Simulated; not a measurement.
# Monolayer 1T-HfTe₂ as photoemission might map it

A single sheet of 1T-HfTe₂, cut from the crystal (space group P3̄m1), with relaxed atoms (a = 3.821 Å in the plane). On the left, the states along lines of the zone; on the right, cuts at fixed wave vector, each scaled to its own maximum. Taken from a PBEsol calculation by the program (a plane-wave cutoff of 420 eV and 12 × 12 × 1 k-points). Zero is the Fermi level.

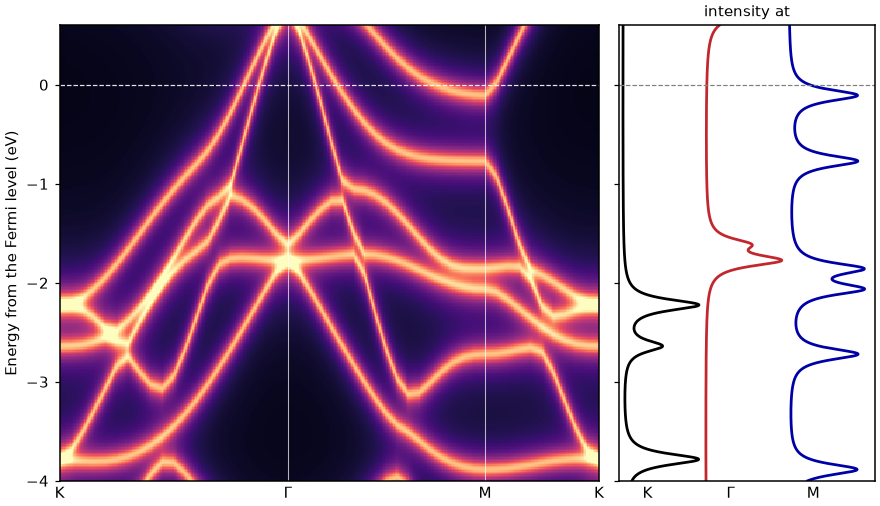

Bands cross the Fermi level on this path, so the sheet is a metal in this calculation. The curve at M has its uppermost filled peaks at −0.11, −0.77 and −1.86 eV.

For this picture levels are drawn 140 meV wide (full width at half height), and joined by number between the computed points, so a crossing can look like a narrow gap; bright means much weight. The map holds no matrix elements and no lifetime beyond the drawn width, so a measured spectrum would differ in brightness. Photoemission itself sees only the part below zero. Counted by oxidation states this would be a semiconductor: PBEsol makes gaps too small and may have closed this one, or nearly so. The run has no spin–orbit coupling, which matters for Hf and Te.

Cost of the run (SCF, states at listed k-points, fields at the nuclei and DOS, PBEsol, HfTe2, 3 atoms, k-mesh 12×12×1, cutoff 420 eV): 7.2 s of wall time on 4 threads of Arm Neoverse V2, shared host.
